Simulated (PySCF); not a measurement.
# CH2F2: NMR shifts and spin-spin couplings at several levels of theory

How much do the NMR shifts and spin-spin couplings of CH2F2 (`FCF`) depend on the level of theory, and what does each level cost?

The runs use PySCF 2.14.0, with density-fitted response routines of our own; the level of theory stands in each step. All values are computed, except where a source is named. Atoms count from 0, in the outputs and in this text.

**What was measured.**

Jackowski, Slowinski, Molecules 2023, 28, 1499 reports, for the gas: 1H shielding of H3, H4 25.331 ppm; 13C shielding of C1 77.726 ppm; 19F shielding of F0, F2 338.935 ppm.

The results are compared with them further down.

**1. The molecule as given**

5 atoms, charge 0, multiplicity 1; geometry from: MMFF94s. The atoms were then displaced at random by about 0.03 Å, so the start is not that level's minimum.

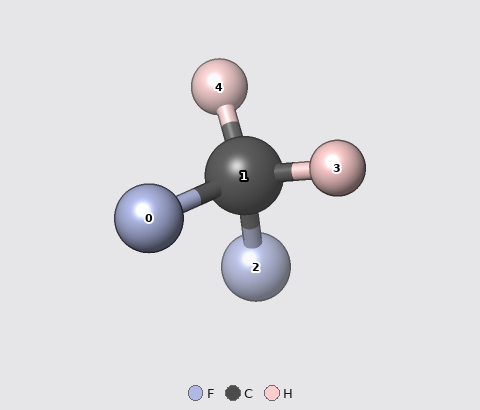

As it starts; fluorine light blue, carbon dark grey, hydrogen pink, atoms numbered; sticks join atoms by distance.

**2. Optimising the geometry at PBE0-D3(BJ)/def2-SVP**

What the job is given:

```
{"job": {"xc": "PBE0", "basis": "def2-SVP", "d3": "d3bj", "grid": 1, "shake": 0.03, "kind": "geom"}, "charge": 0, "multiplicity": 1}
F     -1.005250    -0.834830    -0.056460
C     -0.019330     0.062000     0.001850
F      1.049790    -0.696750    -0.116300
H      0.090760     0.594610     0.961940
H     -0.041130     0.764500    -0.853150
```

On the command line:

```bash
OMP_NUM_THREADS=1 python probes_run.py task.json out
```

The driver reads the jobs from task.json and runs them one after another.

Standard output:

```text
step   0  E = -238.55628564  max force = 0.043688
step   1  E = -238.54806022  max force = 0.055867
step   2  E = -238.55916371  max force = 0.032235
step   3  E = -238.56227261  max force = 0.015081
step   4  E = -238.56283011  max force = 0.003930
step   5  E = -238.56287024  max force = 0.001873
step   6  E = -238.56287571  max force = 0.000561
step   7  E = -238.56287641  max force = 0.000118
optimisation converged
```

Wall time 4.9 s (1 thread of Arm Neoverse V1, shared host); peak memory 0.25 GiB.

Relaxation path: (the energy doesn't fall at every step)

| step | energy from step 0 (eV) | largest force component (eV/Å) |
| --- | --- | --- |
| 0 | 0.0000 | 2.2465 |
| 1 | 0.2238 | 2.8728 |
| 2 | -0.0783 | 1.6576 |
| 3 | -0.1629 | 0.7755 |
| 4 | -0.1781 | 0.2021 |
| 5 | -0.1792 | 0.0963 |
| 6 | -0.1793 | 0.0288 |
| 7 | -0.1793 | 0.0061 |

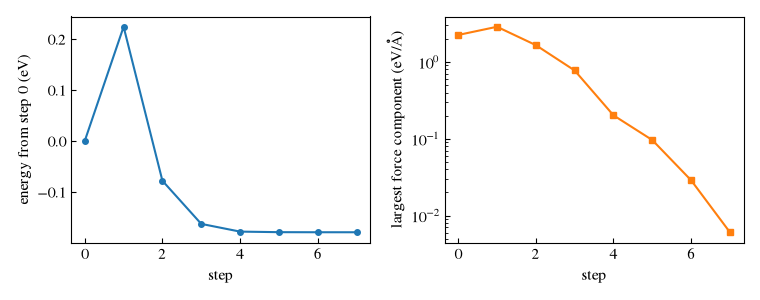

Energy and force, step by step.

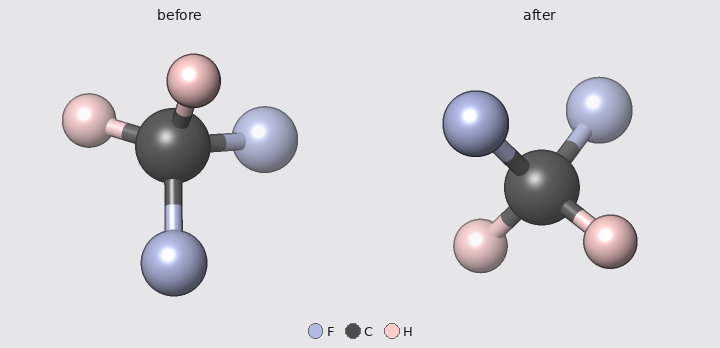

Before and after, at one scale.

Distances of close pairs at the start and the end, largest changes first:

| bond | before (Å) | after (Å) | change (Å) |
| --- | --- | --- | --- |
| C1–F2 | 1.316 | 1.344 | +0.028 |
| F0–C1 | 1.334 | 1.344 | +0.010 |
| C1–H4 | 1.107 | 1.105 | -0.002 |
| C1–H3 | 1.103 | 1.105 | +0.001 |

The end geometry stands in the next job.

| at the end point | value |
| --- | --- |
| point group (found at 0.08 Å tolerance) | C2v |
| rotational constants (GHz, main isotopes) | 50.253, 10.685, 9.361 |
| dipole moment (D) | 1.80 |

**3. Nuclear shieldings: PBE0/cc-pVDZ**

What the job is given:

```
{"job": {"kind": "nmr", "xc": "PBE0", "basis": "cc-pVDZ", "pop": true}, "charge": 0, "multiplicity": 1}
F     -0.483765     1.083317     0.479497
C     -0.020399    -0.071461    -0.028773
F      1.317957    -0.004250    -0.131174
H     -0.451040    -0.220052    -1.035003
H     -0.287938    -0.897945     0.653557
```

Level: GIAO PBE0/cc-pVDZ NMR shielding, non-relativistic, gas phase.

Standard output:

```text
coarse grid: 4504 points
cycle   1  E = -238.6864387027  dE =  3.044e-01  |g| = 6.441e-01  |ddm| = 3.617e+00
cycle   2  E = -238.6262481438  dE =  6.019e-02  |g| = 8.949e-01  |ddm| = 1.745e+00
cycle   3  E = -238.7544169622  dE = -1.282e-01  |g| = 2.263e-02  |ddm| = 1.018e+00
cycle   4  E = -238.7545083243  dE = -9.136e-05  |g| = 3.688e-03  |ddm| = 3.473e-02
cycle   5  E = -238.7545111538  dE = -2.829e-06  |g| = 1.450e-03  |ddm| = 9.125e-03
final grid: 45160 points
cycle   6  E = -238.7550536966  dE = -1.275e-05  |g| = 4.316e-03  |ddm| = 2.603e-02
cycle   7  E = -238.7550515401  dE =  2.157e-06  |g| = 5.748e-03  |ddm| = 1.312e-02
cycle   8  E = -238.7550573292  dE = -5.789e-06  |g| = 3.044e-04  |ddm| = 7.161e-03
cycle   9  E = -238.7550573477  dE = -1.841e-08  |g| = 9.904e-05  |ddm| = 6.927e-04
cycle  10  E = -238.7550573494  dE = -1.721e-09  |g| = 1.060e-05  |ddm| = 1.454e-04
cycle  11  E = -238.7550573494  dE = -1.336e-11  |g| = 4.989e-06  |ddm| = 1.548e-05
converged SCF energy = -238.7550573494

GIAO shielding tensors (ppm)
atom      isotropic    diamagn.    paramagn.     s11        s22        s33       span
  0 F      341.750     469.271    -127.521    241.652    336.480    447.120    205.468
  1 C       91.427     241.467    -150.039     70.264     90.356    113.662     43.398
  2 F      341.779     469.148    -127.369    241.734    336.409    447.194    205.461
  3 H       25.864      28.787      -2.923     22.325     25.961     29.306      6.981
  4 H       25.863      28.789      -2.926     22.324     25.959     29.305      6.981
```

Wall time 1.9 s (1 thread of Arm Neoverse V1, shared host); peak memory 0.29 GiB.

Shifts follow as δ = σ(reference) − σ, with reference shieldings (ppm) from runs at the same level and on the same kind of geometry: 1H TMS 31.29, 13C TMS 196.8, 19F CFCl3 200.9. The references are single molecules in the gas phase, so shifts against H2O, NH3, PH3, H3PO4 or CFCl3 are not on the usual liquid scales and can be off by tens of ppm. Atoms listed in one row are averaged.

| atoms | environment | σ (ppm) | δ (ppm) | measured |
| --- | --- | --- | --- | --- |
| C1 | sp3 CH2 bonded to 2 F | 91.4 | 105.3 | 77.7 (σ) |
| H3, H4 | hydrogen on an sp3 CH2 bonded to 2 F | 25.86 | 5.43 | 25.33 (σ) |
| F0, F2 | fluorine of a CF2 group | 341.8 | -140.8 | 338.9 (σ) |

Measured values: gas, zero density; Jackowski, Slowinski, Molecules 2023, 28, 1499. (σ) marks an absolute shielding.

Charges from the same density, by scheme (e):

| atoms | Mulliken | IAO | Hirshfeld | ESP fit |
| --- | --- | --- | --- | --- |
| F0, F2 | -0.21 | -0.29 | -0.10 | -0.19 |
| C1 | 0.35 | 0.32 | 0.11 | 0.26 |

ESP fit charges:

| atom | value (e) |
| --- | --- |
| F0 | -0.19 |
| C1 | 0.26 |
| F2 | -0.19 |
| H3 | 0.06 |
| H4 | 0.06 |

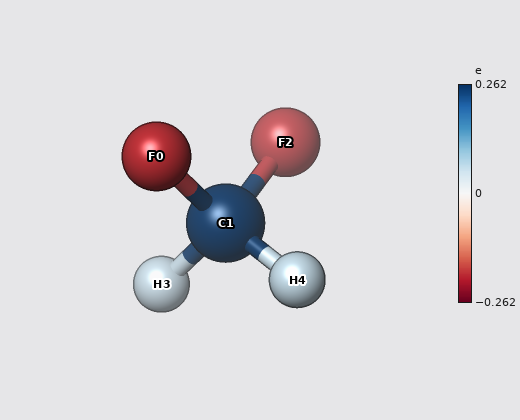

ESP fit charges, as colours on the atoms.

Mayer bond orders: F0–C1 1.11, C1–F2 1.11.

**4. Nuclear shieldings: PBE0/cc-pVTZ**

What the job is given:

```
{"job": {"kind": "nmr", "xc": "PBE0", "basis": "cc-pVTZ", "pop": true}, "charge": 0, "multiplicity": 1}
F     -0.483765     1.083317     0.479497
C     -0.020399    -0.071461    -0.028773
F      1.317957    -0.004250    -0.131174
H     -0.451040    -0.220052    -1.035003
H     -0.287938    -0.897945     0.653557
```

Level: GIAO PBE0/cc-pVTZ NMR shielding, non-relativistic, gas phase.

Standard output:

```text
coarse grid: 4504 points
cycle   1  E = -238.7811627553  dE =  2.857e-01  |g| = 6.285e-01  |ddm| = 3.874e+00
cycle   2  E = -238.7195359203  dE =  6.163e-02  |g| = 9.221e-01  |ddm| = 1.511e+00
cycle   3  E = -238.8408994964  dE = -1.214e-01  |g| = 2.374e-02  |ddm| = 8.938e-01
cycle   4  E = -238.8409720521  dE = -7.256e-05  |g| = 5.839e-03  |ddm| = 2.618e-02
cycle   5  E = -238.8409760698  dE = -4.018e-06  |g| = 1.724e-03  |ddm| = 7.611e-03
final grid: 45160 points
cycle   6  E = -238.8401655745  dE = -3.825e-05  |g| = 5.995e-03  |ddm| = 4.751e-02
cycle   7  E = -238.8401637145  dE =  1.860e-06  |g| = 7.104e-03  |ddm| = 1.859e-02
cycle   8  E = -238.8401728705  dE = -9.156e-06  |g| = 9.410e-04  |ddm| = 9.186e-03
cycle   9  E = -238.8401729928  dE = -1.223e-07  |g| = 1.594e-04  |ddm| = 1.220e-03
cycle  10  E = -238.8401729961  dE = -3.310e-09  |g| = 1.740e-05  |ddm| = 1.609e-04
cycle  11  E = -238.8401729962  dE = -2.666e-11  |g| = 8.787e-06  |ddm| = 2.019e-05
converged SCF energy = -238.8401729962

GIAO shielding tensors (ppm)
atom      isotropic    diamagn.    paramagn.     s11        s22        s33       span
  0 F      332.661     468.361    -135.700    218.895    331.779    447.308    228.413
  1 C       75.990     235.965    -159.975     55.918     74.241     97.812     41.895
  2 F      332.684     468.219    -135.535    218.971    331.707    447.374    228.403
  3 H       25.756      28.516      -2.760     22.215     26.009     29.043      6.828
  4 H       25.755      28.516      -2.761     22.214     26.007     29.042      6.828
```

It took 3.8 s on 1 thread of Arm Neoverse V1, shared host; peak memory 0.41 GiB.

In short: δ C1 111.3, F0 -150.1, H3 5.54 ppm (means over like atoms).

**5. Shielding tensors: PBE0/aug-cc-pVDZ**

What the job is given:

```
{"job": {"kind": "nmr", "xc": "PBE0", "basis": "aug-cc-pVDZ", "pop": true}, "charge": 0, "multiplicity": 1}
F     -0.483765     1.083317     0.479497
C     -0.020399    -0.071461    -0.028773
F      1.317957    -0.004250    -0.131174
H     -0.451040    -0.220052    -1.035003
H     -0.287938    -0.897945     0.653557
```

With the program's defaults for keys left out, this is: GIAO PBE0/aug-cc-pVDZ NMR shielding, non-relativistic, gas phase.

Standard output:

```text
coarse grid: 4504 points
cycle   1  E = -238.7277444972  dE =  2.965e-01  |g| = 5.566e-01  |ddm| = 3.742e+00
cycle   2  E = -238.6753106893  dE =  5.243e-02  |g| = 8.087e-01  |ddm| = 1.398e+00
cycle   3  E = -238.7799597260  dE = -1.046e-01  |g| = 2.841e-02  |ddm| = 8.333e-01
cycle   4  E = -238.7800684077  dE = -1.087e-04  |g| = 9.017e-03  |ddm| = 3.589e-02
cycle   5  E = -238.7800831832  dE = -1.478e-05  |g| = 2.371e-03  |ddm| = 1.675e-02
cycle   6  E = -238.7800845342  dE = -1.351e-06  |g| = 1.156e-04  |ddm| = 5.059e-03
final grid: 45160 points
cycle   7  E = -238.7806483510  dE = -1.460e-05  |g| = 4.887e-03  |ddm| = 3.963e-02
cycle   8  E = -238.7806462312  dE =  2.120e-06  |g| = 6.236e-03  |ddm| = 1.638e-02
cycle   9  E = -238.7806533430  dE = -7.112e-06  |g| = 6.155e-04  |ddm| = 7.996e-03
cycle  10  E = -238.7806534129  dE = -6.988e-08  |g| = 1.153e-04  |ddm| = 9.836e-04
cycle  11  E = -238.7806534149  dE = -2.068e-09  |g| = 1.263e-05  |ddm| = 1.222e-04
cycle  12  E = -238.7806534150  dE = -2.183e-11  |g| = 4.348e-06  |ddm| = 2.131e-05
converged SCF energy = -238.7806534150

GIAO shielding tensors (ppm)
atom      isotropic    diamagn.    paramagn.     s11        s22        s33       span
  0 F      342.322     464.213    -121.890    231.287    341.558    454.122    222.834
  1 C       89.470     217.594    -128.124     68.237     87.982    112.193     43.956
  2 F      342.349     464.233    -121.883    231.365    341.493    454.191    222.826
  3 H       25.602      27.824      -2.222     22.029     25.892     28.884      6.855
  4 H       25.600      27.820      -2.219     22.028     25.890     28.883      6.855
```

It took 2.8 s on 1 thread of Arm Neoverse V1, shared host; peak memory 0.41 GiB.

This run: δ C1 105.6, F0 -148.2, H3 5.79 ppm (means over like atoms).

**6. Shielding tensors: PBE0/IGLO-III**

What the job is given:

```
{"job": {"kind": "nmr", "xc": "PBE0", "basis": "IGLO-III", "pop": true}, "charge": 0, "multiplicity": 1}
F     -0.483765     1.083317     0.479497
C     -0.020399    -0.071461    -0.028773
F      1.317957    -0.004250    -0.131174
H     -0.451040    -0.220052    -1.035003
H     -0.287938    -0.897945     0.653557
```

Level: GIAO PBE0/IGLO-III NMR shielding, non-relativistic, gas phase.

Standard output:

```text
coarse grid: 4504 points
cycle   1  E = -238.7933257063  dE =  2.929e-01  |g| = 6.290e-01  |ddm| = 1.373e+00
cycle   2  E = -238.7278238634  dE =  6.550e-02  |g| = 9.370e-01  |ddm| = 5.271e-01
cycle   3  E = -238.8532525394  dE = -1.254e-01  |g| = 2.794e-02  |ddm| = 3.029e-01
cycle   4  E = -238.8533415993  dE = -8.906e-05  |g| = 8.869e-03  |ddm| = 1.503e-02
cycle   5  E = -238.8533526200  dE = -1.102e-05  |g| = 2.800e-03  |ddm| = 5.120e-03
cycle   6  E = -238.8533543043  dE = -1.684e-06  |g| = 2.012e-04  |ddm| = 1.596e-03
final grid: 45160 points
cycle   7  E = -238.8584117125  dE = -5.107e-05  |g| = 4.427e-03  |ddm| = 2.981e-02
cycle   8  E = -238.8584105400  dE =  1.173e-06  |g| = 5.308e-03  |ddm| = 3.903e-03
cycle   9  E = -238.8584154242  dE = -4.884e-06  |g| = 6.801e-04  |ddm| = 1.861e-03
cycle  10  E = -238.8584154839  dE = -5.967e-08  |g| = 2.279e-04  |ddm| = 3.825e-04
cycle  11  E = -238.8584154917  dE = -7.734e-09  |g| = 1.844e-05  |ddm| = 1.009e-04
cycle  12  E = -238.8584154917  dE = -3.763e-11  |g| = 5.848e-06  |ddm| = 8.306e-06
converged SCF energy = -238.8584154917

GIAO shielding tensors (ppm)
atom      isotropic    diamagn.    paramagn.     s11        s22        s33       span
  0 F      331.539     464.958    -133.418    212.284    330.636    451.698    239.414
  1 C       70.494     244.343    -173.849     50.238     68.693     92.551     42.313
  2 F      331.567     464.784    -133.217    212.368    330.563    451.771    239.403
  3 H       25.652      27.802      -2.150     22.006     25.996     28.955      6.949
  4 H       25.651      27.803      -2.152     22.005     25.994     28.954      6.949
```

It took 3.8 s on 1 thread of Arm Neoverse V1, shared host; peak memory 0.41 GiB.

Key values: δ C1 113.3, F0 -156.9, H3 5.72 ppm (means over like atoms).

**7. NMR shieldings: PBE0/pcSseg-0**

What the job is given:

```
{"job": {"kind": "nmr", "xc": "PBE0", "basis": "pcSseg-0", "pop": true}, "charge": 0, "multiplicity": 1}
F     -0.483765     1.083317     0.479497
C     -0.020399    -0.071461    -0.028773
F      1.317957    -0.004250    -0.131174
H     -0.451040    -0.220052    -1.035003
H     -0.287938    -0.897945     0.653557
```

With the program's defaults for keys left out, this is: GIAO PBE0/pcSseg-0 NMR shielding, non-relativistic, gas phase.

Standard output:

```text
coarse grid: 4504 points
cycle   1  E = -238.1663799016  dE =  2.921e-01  |g| = 5.918e-01  |ddm| = 1.926e+00
cycle   2  E = -238.1198117141  dE =  4.657e-02  |g| = 8.353e-01  |ddm| = 9.739e-01
cycle   3  E = -238.2325237026  dE = -1.127e-01  |g| = 1.104e-02  |ddm| = 5.187e-01
cycle   4  E = -238.2325502344  dE = -2.653e-05  |g| = 2.246e-03  |ddm| = 1.279e-02
cycle   5  E = -238.2325512947  dE = -1.060e-06  |g| = 8.069e-04  |ddm| = 2.736e-03
final grid: 45160 points
cycle   6  E = -238.1823277181  dE = -6.428e-06  |g| = 3.798e-03  |ddm| = 9.759e-03
cycle   7  E = -238.1823287615  dE = -1.043e-06  |g| = 3.018e-03  |ddm| = 5.802e-03
cycle   8  E = -238.1823305956  dE = -1.834e-06  |g| = 1.838e-04  |ddm| = 2.593e-03
cycle   9  E = -238.1823306001  dE = -4.581e-09  |g| = 4.366e-05  |ddm| = 1.427e-04
cycle  10  E = -238.1823306004  dE = -2.829e-10  |g| = 2.427e-06  |ddm| = 3.194e-05
converged SCF energy = -238.1823306004

GIAO shielding tensors (ppm)
atom      isotropic    diamagn.    paramagn.     s11        s22        s33       span
  0 F      344.091     472.533    -128.442    245.019    311.871    475.382    230.363
  1 C       73.898     243.263    -169.365     49.184     72.079    100.430     51.247
  2 F      344.112     472.415    -128.303    245.100    311.787    475.450    230.350
  3 H       26.473      27.113      -0.640     22.384     26.485     30.550      8.166
  4 H       26.471      27.113      -0.641     22.382     26.483     30.549      8.166
```

It took 1.3 s on 1 thread of Arm Neoverse V1, shared host; peak memory 0.41 GiB.

This run: δ C1 119.6, F0 -165.7, H3 6.36 ppm (means over like atoms).

**8. Shielding tensors: PBE0/pcSseg-3**

What the job is given:

```
{"job": {"kind": "nmr", "xc": "PBE0", "basis": "pcSseg-3", "pop": true}, "charge": 0, "multiplicity": 1}
F     -0.483765     1.083317     0.479497
C     -0.020399    -0.071461    -0.028773
F      1.317957    -0.004250    -0.131174
H     -0.451040    -0.220052    -1.035003
H     -0.287938    -0.897945     0.653557
```

With the program's defaults for keys left out, this is: GIAO PBE0/pcSseg-3 NMR shielding, non-relativistic, gas phase.

Standard output:

```text
coarse grid: 4504 points
cycle   1  E = -238.8053011719  dE =  2.861e-01  |g| = 6.303e-01  |ddm| = 1.162e+00
cycle   2  E = -238.7398698422  dE =  6.543e-02  |g| = 9.361e-01  |ddm| = 4.421e-01
cycle   3  E = -238.8647540984  dE = -1.249e-01  |g| = 3.022e-02  |ddm| = 2.626e-01
cycle   4  E = -238.8648532781  dE = -9.918e-05  |g| = 9.358e-03  |ddm| = 1.293e-02
cycle   5  E = -238.8648647402  dE = -1.146e-05  |g| = 2.906e-03  |ddm| = 4.177e-03
cycle   6  E = -238.8648665376  dE = -1.797e-06  |g| = 2.390e-04  |ddm| = 1.555e-03
final grid: 45160 points
cycle   7  E = -238.8691909831  dE = -1.517e-04  |g| = 5.419e-03  |ddm| = 9.088e-02
cycle   8  E = -238.8691887234  dE =  2.260e-06  |g| = 6.593e-03  |ddm| = 4.216e-03
cycle   9  E = -238.8691958069  dE = -7.083e-06  |g| = 7.740e-04  |ddm| = 2.071e-03
cycle  10  E = -238.8691958722  dE = -6.531e-08  |g| = 3.391e-04  |ddm| = 4.175e-04
cycle  11  E = -238.8691958916  dE = -1.941e-08  |g| = 2.393e-05  |ddm| = 1.322e-04
cycle  12  E = -238.8691958916  dE = -5.366e-11  |g| = 4.712e-06  |ddm| = 7.096e-06
converged SCF energy = -238.8691958916

GIAO shielding tensors (ppm)
atom      isotropic    diamagn.    paramagn.     s11        s22        s33       span
  0 F      331.525     467.152    -135.627    212.964    329.713    451.899    238.935
  1 C       69.219     237.800    -168.580     48.870     67.279     91.509     42.639
  2 F      331.553     467.022    -135.469    213.046    329.641    451.971    238.926
  3 H       25.517      27.869      -2.352     21.921     25.843     28.788      6.867
  4 H       25.516      27.867      -2.351     21.919     25.841     28.787      6.867
```

Run time: 16 s. Hardware: 1 thread of Arm Neoverse V1, shared host; peak memory 0.8 GiB.

Key values: δ C1 114.3, F0 -157.8, H3 5.66 ppm (means over like atoms).

**9. J couplings: HF/pcJ-1**

What the job is given:

```
{"job": {"kind": "j", "xc": "HF", "basis": "pcJ-1"}, "charge": 0, "multiplicity": 1}
F     -0.483765     1.083317     0.479497
C     -0.020399    -0.071461    -0.028773
F      1.317957    -0.004250    -0.131174
H     -0.451040    -0.220052    -1.035003
H     -0.287938    -0.897945     0.653557
```

With the program's defaults for keys left out, this is: HF/pcJ-1 indirect spin-spin coupling, non-relativistic, gas phase.

Standard output:

```text
final grid: 45160 points
cycle   1  E = -237.7994082219  dE =  2.857e-01  |g| = 6.884e-01  |ddm| = 1.552e+00
cycle   2  E = -237.8690398641  dE = -6.963e-02  |g| = 4.072e-01  |ddm| = 4.780e-01
cycle   3  E = -237.8927030953  dE = -2.366e-02  |g| = 4.565e-02  |ddm| = 1.703e-01
cycle   4  E = -237.8932591472  dE = -5.561e-04  |g| = 1.428e-02  |ddm| = 3.855e-02
cycle   5  E = -237.8933278618  dE = -6.871e-05  |g| = 3.006e-03  |ddm| = 1.526e-02
cycle   6  E = -237.8933327152  dE = -4.853e-06  |g| = 7.023e-04  |ddm| = 4.303e-03
cycle   7  E = -237.8933329621  dE = -2.469e-07  |g| = 1.153e-04  |ddm| = 9.499e-04
cycle   8  E = -237.8933329694  dE = -7.263e-09  |g| = 1.873e-05  |ddm| = 1.711e-04
cycle   9  E = -237.8933329695  dE = -1.813e-10  |g| = 3.654e-06  |ddm| = 3.323e-05
converged SCF energy = -237.8933329695

Indirect spin-spin couplings (Hz)
  i      j    bonds     total        FC       PSO       DSO        SD
  0 F    1 C    1   -179.302  -188.461    -5.440     0.760    13.839
  0 F    2 F    2    463.972   239.638   134.858    -1.144    90.621
  0 F    3 H    2     67.223    70.301     2.837    -1.563    -4.352
  0 F    4 H    2     67.234    70.310     2.838    -1.563    -4.352
  1 C    2 F    1   -179.302  -188.424    -5.463     0.760    13.825
  1 C    3 H    1    221.931   221.722    -0.689     1.119    -0.220
  1 C    4 H    1    221.959   221.750    -0.689     1.119    -0.221
  2 F    3 H    2     67.210    70.288     2.836    -1.563    -4.351
  2 F    4 H    2     67.222    70.299     2.838    -1.563    -4.351
  3 H    4 H    2     -8.671    -9.212     2.492    -2.435     0.483
```

It took 1.4 s on 1 thread of Arm Neoverse V1, shared host; peak memory 0.32 GiB.

Couplings of 1 Hz or more, nine at most for each number of bonds, with means over like pairs (isotopes 13C, 19F, 1H):

| pair | bonds | J (Hz) | Fermi contact (Hz) | measured size |
| --- | --- | --- | --- | --- |
| C1–H3 | 1 | 221.9 | 221.7 | 184.5 |
| F0–C1 | 1 | -179.3 | -188.4 | 234.6 |
| F0–F2 | 2 | 464.0 | 239.6 | – |
| F0–H3 | 2 | 67.2 | 70.3 | 50.2 |
| H3–H4 | 2 | -8.7 | -9.2 | – |

Measured values: liquid or solution (compiled); San Fabian, Garcia de la Vega, Suardiaz et al., Magn. Reson. Chem. 2013, 51, 775 (SI); gas, zero-density limit; Jackowski, Slowinski, Molecules 2023, 28, 1499.

Joined with the shifts from before (PBE0/cc-pVDZ, unscaled), the couplings predict the line list below for 300 MHz.

1H NMR δ 5.43 (t, J = 67.2 Hz, 2H). The letters are first-order; like nuclei with unlike couplings give more lines.

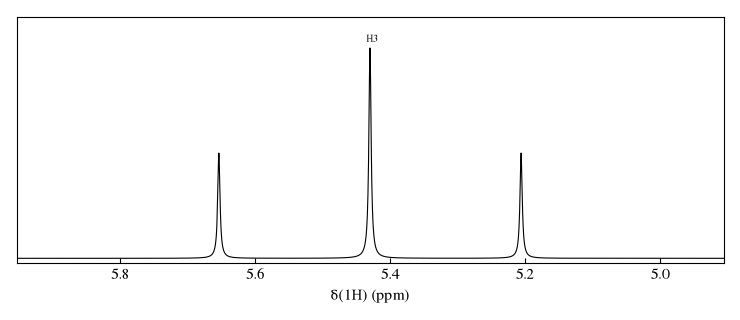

Simulated proton spectrum at 300 MHz, by exact diagonalisation of each spin system; lines 1.2 Hz wide, exchangeable protons uncoupled.

[end of part 1 of 2]
